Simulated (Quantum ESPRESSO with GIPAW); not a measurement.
# Parts of the ¹⁹F shielding in C₂HF

C₂HF (space group C2/c, No. 15). The magnetic shielding tensors come from a GIPAW calculation (PBEsol, Quantum ESPRESSO), after the atoms had been relaxed in the given cell. The method adds up four parts: the currents of the core electrons, of the valence electrons as smooth waves, and two corrections for what these waves miss close to the nucleus, one diamagnetic and one paramagnetic.

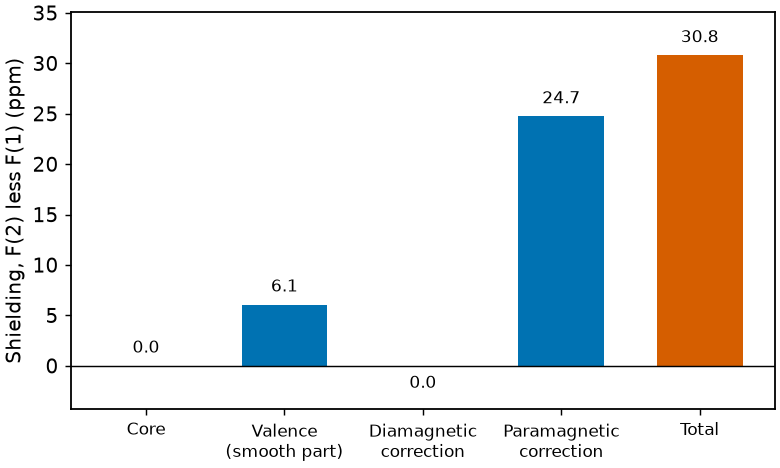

| site | neighbours | core | valence | diamagnetic corr. | paramagnetic corr. | shielding (ppm) |
| --- | --- | --- | --- | --- | --- | --- |
| F(1) | one C at 1.35 Å | 305.8 | 85.8 | 42.8 | −160.8 | 273.7 |
| F(2) | one C at 1.34 Å | 305.8 | 91.9 | 42.8 | −136.1 | 304.4 |

F(2) is shielded by 30.8 ppm more than F(1). Most of this, 24.7 ppm, comes from the paramagnetic correction. The core, though it shields strongly, is taken from the free atom and drops out of the difference. The paramagnetic part depends on how easily the field mixes filled with empty states around the atom, which is where neighbours and bonds tell.

Measured cost of this study's runs, whether or not they are used above (PBEsol, HC2F, 24 atoms, k-mesh 3×3×3, cutoff 55 Ry), all on 4 MPI ranks of Arm Neoverse V1, shared host:

| program | run | wall time |
| --- | --- | --- |
| Quantum ESPRESSO's pw.x | SCF | 72 s |
| Quantum ESPRESSO's gipaw.x | NMR shieldings | 14 min |

Each time is that of one step. Some steps read the files of earlier runs, which need not all be listed here.

[This study's Quantum ESPRESSO runs used a patched development version (8.0dev).]
